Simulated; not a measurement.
# Si₃N₄: geometry relaxation (part 1 of 2)

System: Si₃N₄ (P6₃/m, 14 atoms in the cell).
Method: DFT PBEsol, scalar-relativistic, plane waves, PAW, no spin polarisation.

The structure derives from an entry of the Crystallography Open Database. It belongs to a series of runs on one base structure; here: volume × 0.94, shape and atoms relaxed.

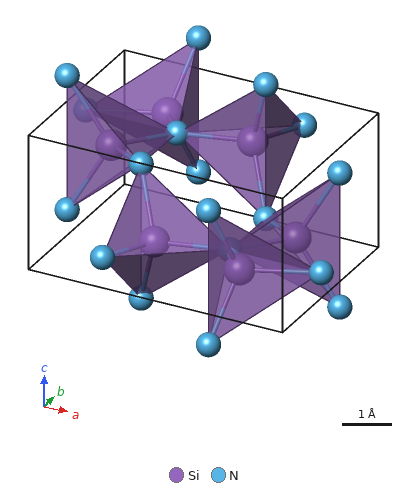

Figure 1. The structure as given in the input (polyhedral view of the cell of the calculation, seen slightly off an axis; polyhedra are completed across the faces of the cell). An atom can appear more than once, as a periodic image.

Results in brief:

| quantity | value |
| --- | --- |
| outcome | converged |
| space group (tolerance 0.01 Å) | P6₃/m (176) |
| electrons treated | 64 |
| free energy | −6773.3625 eV |
| Fermi energy | 11.073 eV |
| gap on the k-point mesh | 4.39 eV |
| pressure | 16.82 GPa |
| final volume | 137.73 Å³ |
| largest force (length of the vector) at the end | 0.004 eV/Å |
| final cell | a = 7.462 Å, b = 7.462 Å, c = 2.856 Å, α = 90.00°, β = 90.00°, γ = 120.00° |
| hardware | 4 threads of AMD EPYC (Zen 3), 32 GiB of memory available, shared host |
| wall time | 17 s (CPU time 64 s) |
| peak memory | 0.63 GiB |

Notes:

The cell is under a pressure of 16.8 GPa at this level, so it is not at its equilibrium volume.

The input:
```yaml
crystal:
  lattice:
    - [7.4656577662, 0.0, 0.0]
    - [-3.7328288831, 6.4654492815, 0.0]
    - [0.0, 0.0, 2.8532908259]
  atoms:
    - { symbol: Si, position: [0.7655573958, 0.1720277928, 0.25] }
    - { symbol: Si, position: [0.593529603, 0.7655573958, 0.75] }
    - { symbol: Si, position: [0.8279722072, 0.593529603, 0.25] }
    - { symbol: Si, position: [0.2344426042, 0.8279722072, 0.75] }
    - { symbol: Si, position: [0.406470397, 0.2344426042, 0.25] }
    - { symbol: Si, position: [0.1720277928, 0.406470397, 0.75] }
    - { symbol: "N", position: [0.0277580043, 0.3295370489, 0.25] }
    - { symbol: "N", position: [0.6982209554, 0.0277580043, 0.75] }
    - { symbol: "N", position: [0.6704629511, 0.6982209554, 0.25] }
    - { symbol: "N", position: [0.9722419957, 0.6704629511, 0.75] }
    - { symbol: "N", position: [0.3017790446, 0.9722419957, 0.25] }
    - { symbol: "N", position: [0.3295370489, 0.3017790446, 0.75] }
    - { symbol: "N", position: [0.6666666667, 0.3333333333, 0.25] }
    - { symbol: "N", position: [0.3333333333, 0.6666666667, 0.75] }
basis:
  ecutwfc: 420
kpoints:
  mp_grid: { grid: [6, 6, 8] }
hamiltonian:
  xc: pbesol
scf:
  occupations: { method: gaussian, width: 0.02 }
output:
  forces: true
  stress: true
  eigenvalues: true
relax:
  adjacent_minimum: "off"
  f_tol: 0.01
  max_steps: 30
  cell: { stress_tol: 0.1, fix: [volume] }
```

Launched with:
```bash
dft run input.yaml --threads 4 --pin off --max-ram 10240MiB --backend cpu --events-out ev --progress --plain --runs-dir out
```

Output:
```
Engine: dft, x86_64-unknown-linux-gnu
Pseudopotentials: kind: paw
Pseudopotential: Si, paw, valence charge 4, recommended cutoff 420 eV (normal), Si.paw
Pseudopotential: N, paw, valence charge 5, recommended cutoff 420 eV (normal), N.paw
Functional definition: PBEsol
  exchange = pbesol_x
  correlation = pbesol_c
Crystal: 14 atoms, lattice volume = 137.725 Å³
Basis set: ecut = 420 eV, 2685 PW (Γ), exchange–correlation on 100×100×40 points (8 copies of the dense FFT grid, shifted against one another)
Bands: 46, of which v1, the nominal top of the filled ones, is band 32 counted from 1 (31 counted from 0)
Symmetry: 12 space group operations
Space group: P63/m (ITA 176), of the structure as read, at distance tolerance 5.2e-5 Å
k-points: 40 of 288
Non-local potential: Si, projectors of the file, l = 0: 2, l = 1: 2, l = 2: 2
Non-local potential: N, projectors of the file, l = 0: 2, l = 1: 2, l = 2: 1
PAW form: soft (Blöchl's): semilocal exchange-correlation on the pseudo side does not see the compensation charge
PAW frozen core: Si, regenerated for the run's functional, and the local potential with it (the file was generated under x = pbe(κ = 0.804, μ = 0.2195149727645171), c = pbe(β = 0.06672455060314922))
PAW frozen core: N, regenerated for the run's functional, and the local potential with it (the file was generated under x = pbe(κ = 0.804, μ = 0.2195149727645171), c = pbe(β = 0.06672455060314922))
PAW one-centre angular grid: Si, 110 points (default); XC on 64 Gauss nodes
PAW one-centre angular grid: N, 110 points (default); XC on 64 Gauss nodes
Initial density: superposition of atomic densities (neutral atoms: chi_scale 0, normalization atom), corrected by the library's trained network
Initial wavefunctions: pseudopotential atomic-orbital guess
Functional: x = pbesol(κ = 0.804, μ = 0.12345679012345678), c = pbesol(β = 0.046)
SCF iter   1: F=—  HF=-6773.392968 eV  |F-HF|=—  |Δ(HF+E_count)|=         —  Δρ=9.65e-3  dr2=1.18e-1  ethr=1.77e-3  ⟨swp⟩=7.2  Hψ=9617  notcnv=0  defer=34
preconditioner: auto → Resta (q_TF=auto, 2.401 Å⁻¹)  ε∞=4.0  [insulator: Δε(μ)=4.301 eV  Ē_g=14.662 eV  σ=0.020 eV  W_gap=1.00  n_scr=20 (ndim 8)  ℏωp=25.3 eV  f_vac=0.032  D(μ)=0.00/eV (n_scr^D=0)  ε∞_Penn≈4.0]
SCF iter   2: F=—  HF=-6773.357692 eV  |F-HF|=—  |Δ(HF+E_count)|=   3.53e-2  Δρ=1.87e-3  dr2=3.83e-3  ethr=1.85e-4  ⟨swp⟩=2.0  Hψ=3291  notcnv=0  defer=340
SCF iter   3: F=—  HF=-6773.357447 eV  |F-HF|=—  |Δ(HF+E_count)|=   2.44e-4  Δρ=8.67e-4  dr2=6.56e-4  ethr=5.99e-6  ⟨swp⟩=2.5  Hψ=2801  notcnv=0  defer=340
SCF iter   4: F=—  HF=-6773.357538 eV  |F-HF|=—  |Δ(HF+E_count)|=   9.08e-5  Δρ=9.34e-5  dr2=9.11e-6  ethr=1.03e-6  ⟨swp⟩=2.7  Hψ=2813  notcnv=0  defer=340
SCF iter   5: F=—  HF=-6773.357561 eV  |F-HF|=—  |Δ(HF+E_count)|=   2.30e-5  Δρ=4.77e-5  dr2=2.99e-6  ethr=1.42e-8  ⟨swp⟩=2.0  Hψ=2729  notcnv=0  defer=340
SCF iter   6: F=—  HF=-6773.357561 eV  |F-HF|=—  |Δ(HF+E_count)|=   2.47e-7  Δρ=8.81e-6  dr2=1.34e-7  ethr=4.67e-9  ⟨swp⟩=2.0  Hψ=2624  notcnv=0  defer=340
SCF iter   7: F=-6773.357562 eV  HF=-6773.357562 eV  |F-HF|=2.42e-8  |Δ(HF+E_count)|=   1.19e-7  Δρ=2.33e-6  dr2=1.69e-8  ethr=1.56e-10  ⟨swp⟩=13.4  Hψ=9407  notcnv=0
SCF 1 converged in 7 iterations: F = -6773.357562 eV  dr2 = 1.69e-8
  greatest PAW one-centre occupation: 0.795 electrons in one spin orbital (limit 2), on the N atom at site 13 (counted from 0), in its partial waves of l = 0
relax step   1: F+E_penalty+E_count = -6773.35756156 eV  Δ(F+E_penalty+E_count) = +0.000e0 eV  max|allowed force component| = 5.431e-2 eV/Å  Δτ_max = 0.0000 Å  P = +17.195 GPa  Ω = 137.725 Å³  fix = [volume]  reactions: volume +17.195 GPa  (7 SCF iters, dr2 threshold 1.00e-7 eV, accepted)
Initial density: handed on by an earlier stage of this run
Initial wavefunctions: those handed on with the density
iter 1 solved again at ethr=2.54e-6 eV; its pass at ethr=3.10e-3 eV (dr2=1.62e-3 eV) is discarded
SCF iter   1: F=—  HF=-6773.361408 eV  |F-HF|=—  |Δ(HF+E_count)|=         —  Δρ=1.28e-3  dr2=1.61e-3  ethr=2.54e-6  ⟨swp⟩=3.9  Hψ=8329  notcnv=0
preconditioner: auto → Resta (q_TF=auto, 2.401 Å⁻¹)  ε∞=4.0  [insulator: Δε(μ)=4.397 eV  Ē_g=14.718 eV  σ=0.020 eV  W_gap=1.00  n_scr=20 (ndim 8)  ℏωp=25.3 eV  f_vac=0.033  D(μ)=0.00/eV (n_scr^D=0)  ε∞_Penn≈4.0]
SCF iter   2: F=—  HF=-6773.361009 eV  |F-HF|=—  |Δ(HF+E_count)|=   3.99e-4  Δρ=6.92e-4  dr2=4.42e-4  ethr=2.52e-6  ⟨swp⟩=1.0  Hψ=1840  notcnv=0
SCF iter   3: F=—  HF=-6773.360868 eV  |F-HF|=—  |Δ(HF+E_count)|=   1.42e-4  Δρ=7.66e-5  dr2=5.38e-6  ethr=6.90e-7  ⟨swp⟩=2.1  Hψ=2779  notcnv=0
SCF iter   4: F=-6773.360867 eV  HF=-6773.360867 eV  |F-HF|=9.44e-10  |Δ(HF+E_count)|=   8.50e-7  Δρ=2.27e-5  dr2=4.00e-7  ethr=8.05e-10  ⟨swp⟩=9.4  Hψ=10320  notcnv=0
SCF 2 converged in 4 iterations: F = -6773.360867 eV  dr2 = 4.00e-7
relax step   2: F+E_penalty+E_count = -6773.36086697 eV  Δ(F+E_penalty+E_count) = -3.305e-3 eV  max|allowed force component| = 5.259e-2 eV/Å  Δτ_max = 0.0070 Å  P = +17.028 GPa  Ω = 137.725 Å³  energy of the carried Pulay correction = +1.480e-14 eV  fix = [volume]  reactions: volume +17.028 GPa  (4 SCF iters, dr2 threshold 5.15e-7 eV, accepted)
iter 1 solved again at ethr=3.82e-6 eV; its pass at ethr=3.10e-3 eV (dr2=2.45e-3 eV) is discarded
SCF iter   1: F=—  HF=-6773.363225 eV  |F-HF|=—  |Δ(HF+E_count)|=         —  Δρ=1.63e-3  dr2=2.41e-3  ethr=3.82e-6  ⟨swp⟩=4.3  Hψ=8469  notcnv=0  defer=2
preconditioner: auto → Resta (q_TF=auto, 2.401 Å⁻¹)  ε∞=4.0  [insulator: Δε(μ)=4.386 eV  Ē_g=14.710 eV  σ=0.020 eV  W_gap=1.00  n_scr=20 (ndim 8)  ℏωp=25.3 eV  f_vac=0.033  D(μ)=0.00/eV (n_scr^D=0)  ε∞_Penn≈4.0]
SCF iter   2: F=—  HF=-6773.362681 eV  |F-HF|=—  |Δ(HF+E_count)|=   5.44e-4  Δρ=8.88e-4  dr2=6.69e-4  ethr=3.76e-6  ⟨swp⟩=1.1  Hψ=1843  notcnv=0  defer=1
SCF iter   3: F=—  HF=-6773.362510 eV  |F-HF|=—  |Δ(HF+E_count)|=   1.71e-4  Δρ=9.15e-5  dr2=7.47e-6  ethr=1.04e-6  ⟨swp⟩=2.4  Hψ=2965  notcnv=0
SCF iter   4: F=—  HF=-6773.362462 eV  |F-HF|=—  |Δ(HF+E_count)|=   4.81e-5  Δρ=2.66e-5  dr2=5.16e-7  ethr=1.17e-8  ⟨swp⟩=2.0  Hψ=3067  notcnv=0
SCF iter   5: F=-6773.362462 eV  HF=-6773.362462 eV  |F-HF|=2.13e-8  |Δ(HF+E_count)|=   1.48e-7  Δρ=6.77e-6  dr2=3.68e-8  ethr=2.70e-10  ⟨swp⟩=8.2  Hψ=8892  notcnv=0
SCF 3 converged in 5 iterations: F = -6773.362462 eV  dr2 = 3.68e-8
relax step   3: F+E_penalty+E_count = -6773.36246208 eV  Δ(F+E_penalty+E_count) = -1.595e-3 eV  max|allowed force component| = 2.165e-2 eV/Å  Δτ_max = 0.0094 Å  P = +16.824 GPa  Ω = 137.725 Å³  energy of the carried Pulay correction = +1.480e-16 eV  fix = [volume]  reactions: volume +16.824 GPa  (5 SCF iters, dr2 threshold 1.73e-7 eV, accepted)
iter 1 solved again at ethr=1.68e-8 eV; its pass at ethr=3.10e-3 eV (dr2=1.08e-5 eV) is discarded
SCF iter   1: F=—  HF=-6773.362555 eV  |F-HF|=—  |Δ(HF+E_count)|=         —  Δρ=1.35e-4  dr2=1.39e-5  ethr=1.68e-8  ⟨swp⟩=3.0  Hψ=7600  notcnv=0
preconditioner: auto → Resta (q_TF=auto, 2.401 Å⁻¹)  ε∞=4.0  [insulator: Δε(μ)=4.391 eV  Ē_g=14.711 eV  σ=0.020 eV  W_gap=1.00  n_scr=20 (ndim 8)  ℏωp=25.3 eV  f_vac=0.033  D(μ)=0.00/eV (n_scr^D=0)  ε∞_Penn≈4.0]
SCF iter   2: F=—  HF=-6773.362509 eV  |F-HF|=—  |Δ(HF+E_count)|=   4.61e-5  Δρ=6.47e-5  dr2=2.90e-6  ethr=1.68e-8  ⟨swp⟩=2.4  Hψ=3034  notcnv=0
SCF iter   3: F=—  HF=-6773.362508 eV  |F-HF|=—  |Δ(HF+E_count)|=   7.44e-7  Δρ=8.24e-6  dr2=5.78e-8  ethr=4.54e-9  ⟨swp⟩=2.3  Hψ=2837  notcnv=0
SCF iter   4: F=-6773.362508 eV  HF=-6773.362508 eV  |F-HF|=1.66e-9  |Δ(HF+E_count)|=   2.04e-9  Δρ=2.83e-6  dr2=1.05e-8  ethr=4.58e-11  ⟨swp⟩=8.1  Hψ=7686  notcnv=0
SCF 4 converged in 4 iterations: F = -6773.362508 eV  dr2 = 1.05e-8
relax step   4: F+E_penalty+E_count = -6773.36250780 eV  Δ(F+E_penalty+E_count) = -4.573e-5 eV  max|allowed force component| = 3.608e-3 eV/Å  Δτ_max = 0.0008 Å  P = +16.815 GPa  Ω = 137.725 Å³  energy of the carried Pulay correction = +3.730e-14 eV  fix = [volume]  reactions: volume +16.815 GPa  (4 SCF iters, dr2 threshold 2.93e-8 eV, accepted)
Initial wavefunctions: pseudopotential atomic-orbital guess (no wavefunctions were taken with the density)
iter 1 solved again at ethr=2.12e-7 eV; its pass at ethr=3.10e-3 eV (dr2=1.36e-4 eV) is discarded
SCF iter   1: F=—  HF=-6773.362566 eV  |F-HF|=—  |Δ(HF+E_count)|=         —  Δρ=7.42e-6  dr2=2.14e-8  ethr=2.12e-7  ⟨swp⟩=4.5  Hψ=15505  notcnv=0
eigensolver tolerance schedule: the retry pair's looser diagonalisation over-reported the residual by 6347.33 of it (diagonalisation noise at 0.77 of the residual, at the tolerance the schedule requests for it); recorded, not acted on — ethr = c·dr2/N_el stays at c = 1.0e-1
SCF iter   2: F=—  HF=-6773.362524 eV  |F-HF|=—  |Δ(HF+E_count)|=   4.29e-5  Δρ=3.95e-6  dr2=5.25e-9  ethr=3.34e-11  ⟨swp⟩=3.3  Hψ=4332  notcnv=0
SCF iter   3: F=—  HF=-6773.362524 eV  |F-HF|=—  |Δ(HF+E_count)|=   5.55e-9  Δρ=1.91e-6  dr2=1.43e-9  ethr=8.21e-12  ⟨swp⟩=2.6  Hψ=2995  notcnv=0
SCF iter   4: F=-6773.362524 eV  HF=-6773.362524 eV  |F-HF|=1.95e-10  |Δ(HF+E_count)|=   2.26e-9  Δρ=5.06e-7  dr2=2.00e-10  ethr=1.00e-12  ⟨swp⟩=6.8  Hψ=6645  notcnv=0
SCF 5 converged in 4 iterations: F = -6773.362524 eV  dr2 = 2.00e-10
relax step   5: F+E_penalty+E_count = -6773.36252362 eV  Δ(F+E_penalty+E_count) = -1.582e-5 eV  max|allowed force component| = 3.592e-3 eV/Å  Δτ_max = 0.0000 Å  P = +16.816 GPa  Ω = 137.725 Å³  fix = [volume]  reactions: volume +16.816 GPa  stress off target by 3.12e-2 GPa on what of the cell is left free  SCF on the basis re-selected at this cell (its energy is not comparable with the rows above)  (4 SCF iters)
```

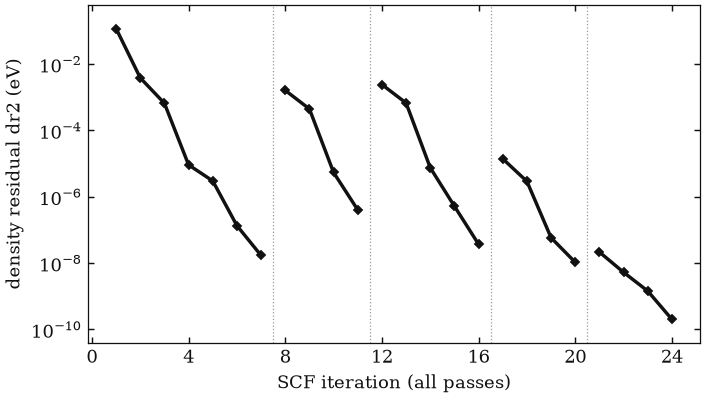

Figure 2. Convergence of the self-consistent field: density residual dr2 against the SCF iteration. The dotted lines part the SCF passes of the relaxation: geometry steps, rejected trials and re-solves on a re-selected basis. The 5 passes take 4 to 7 iterations each, 24 in all.

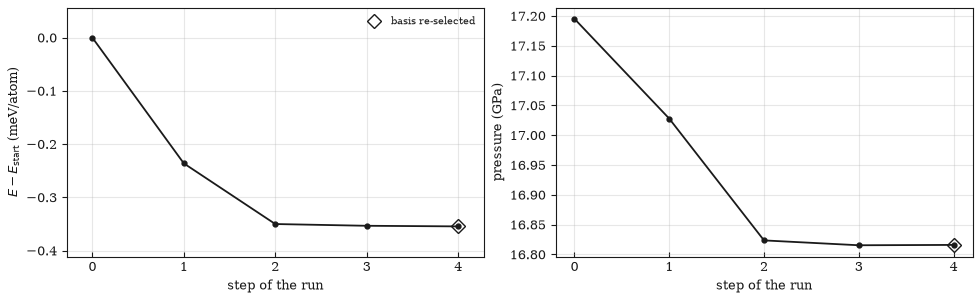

Figure 3. Progress of the relaxation, step by step (the first geometry is step 0 here and step 1 in the log).

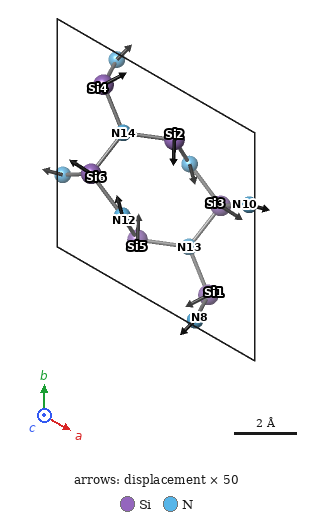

Figure 4. The starting structure with the displacements as black arrows, magnified 50 times (ball-and-stick view of the cell of the calculation, along the c axis). The energy falls by 0.4 meV per atom in 3 geometry steps. Largest force component: 0.054 eV/Å at the start, 0.0036 eV/Å at the end. Pressure: 17.20 GPa at the start and 16.82 GPa at the end. The largest moves relative to the cell, 0.017 Å, are those of Si1, Si2, Si3, Si4, Si5 and Si6. Largest moves by element: Si 0.017 Å, N 0.014 Å. The drawn cell changes at constant volume: a = b 7.466 → 7.462 Å (0.0 %), c 2.853 → 2.856 Å (+0.1 %). The space group stays P6_3/m (No. 176). A last SCF at the same geometry on a re-selected plane-wave basis shifts the energy by next to nothing (0.0 meV per atom). (Atoms are counted from 1 in the order of the input.)
